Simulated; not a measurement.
## Single-point calculation of CH5BO

CH5BO, computed with RKS wB97M-V/def2-TZVPP.

The geometry is a minimum found at another level. The geometry comes from this level: PBE0-D4/def2-TZVP.

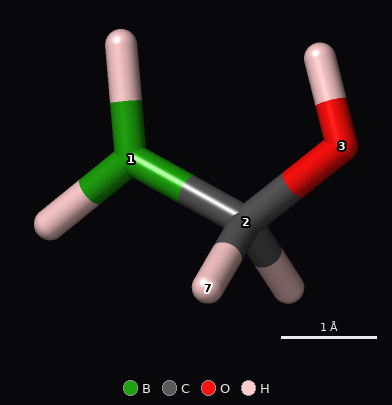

*The input geometry (stick view, seen at a tilt; atoms are numbered from 1 in the order of the input).*

Bond lengths as drawn: B–C 1.54 Å, B–H 1.20 Å, C–H 1.11 Å, C–O 1.41 Å and H–O 0.96 Å.

### Input file
```yaml
crystal:
  periodic: [false, false, false]
  atoms:
    - {symbol: B, position_ang: [-0.633602, 0.472664, -0.638206]}
    - {symbol: C, position_ang: [0.369365, 0.093813, 0.469894]}
    - {symbol: O, position_ang: [0.787252, -1.248988, 0.601374]}
    - {symbol: H, position_ang: [-1.076364, -0.348125, -1.394572]}
    - {symbol: H, position_ang: [-0.977324, 1.613454, -0.741147]}
    - {symbol: H, position_ang: [-0.061750, 0.442224, 1.426449]}
    - {symbol: H, position_ang: [1.254199, 0.743779, 0.344480]}
    - {symbol: H, position_ang: [0.338225, -1.768821, -0.068272]}
basis:
  gaussian: {orbitals: def2-TZVPP}
hamiltonian: {xc: {name: wB97M-V}}
```

Launch command:
```bash
dft run in.yaml --threads 2 --pin off --events-out ev --progress --plain --max-ram 4352MiB
```

### The program's output
```
Functional definition: wB97M-V
  name "wB97M-V"
  cite "Mardirossian & Head-Gordon, J. Chem. Phys. 144, 214110 (2016) doi:10.1063/1.4952647"
  cite "Becke, J. Chem. Phys. 107, 8554 (1997) doi:10.1063/1.475007"
  cite "Vydrov & Van Voorhis, J. Chem. Phys. 133, 244103 (2010) doi:10.1063/1.3521275"
  # Of w^i u^j: cxij and so on, Table III.
  parameter omega = 0.3/bohr
  parameter cx = 0.15
  parameter cx01 = 1.007
  parameter cx10 = 0.259
  parameter css00 = 0.443
  parameter css04 = -1.437
  parameter css10 = -4.535
  parameter css20 = -3.390
  parameter css43 = 4.278
  parameter cos00 = 1.000
  parameter cos10 = 1.358
  parameter cos20 = 2.924
  parameter cos21 = -8.812
  parameter cos60 = -1.390
  parameter cos61 = 9.142
  parameter b = 6.0
  parameter c = 0.01
  gx(w, u) = 1 - cx + cx01*u + cx10*w
  gss(w, u) = css00 + css04*u^4 + css10*w + css20*w^2 + css43*w^4*u^3
  gos(w, u) = cos00 + cos10*w + (cos20 + cos21*u)*w^2 + (cos60 + cos61*u)*w^6
  exchange = spin_sum(e_x_unif_sr(omega)*gx(b97_w, b97_u_x)) + cx*exact_x_sr(omega) + exact_x_lr(omega)
  correlation = spin_sum(e_c_pw_mod_same_spin*gss(b97_w, b97_u_same))
      + integral(e_c_pw_mod_opposite_spin*gos(b97_w_opposite, b97_u_opposite)) + vv10(b, c)
795 factors; their error is unknown
217 factors; integrals over basis functions are off by at most 1.3e-5 eV
mean field evaluation 1: about -3837.2892 eV, gradient 4.1e1 eV
mean field evaluation 2: about -3837.9522 eV, gradient 4.0e1 eV
mean field evaluation 4: about -3840.5225 eV, gradient 1.6e0 eV
mean field evaluation 8: about -3840.5343 eV, gradient 5.1e-2 eV
mean field evaluation 16: about -3840.5227 eV, gradient 7.6e-5 eV
mean field -3840.52266229 eV, -141.1366046393 hartree, gradient 7.6e-5 eV, S^2 0.000000; 0 other end points of the search recorded, 0 dependent functions left out
reference -3840.52270777 eV, -141.1366063108 hartree; 12, 12 occupied and 151, 151 virtual orbitals, 795 factors
Total energy: -3840.52270777 eV, -141.1366063108 hartree
```

### Summary

- outcome: converged
- total energy: −3840.5227 eV
- SCF solution under orbital rotations: stable
- hardware: 2 threads of Intel Xeon, 31 GiB of memory available, shared host
- wall time: 2.6 s (CPU time 4.9 s)
- peak memory: 0.34 GiB
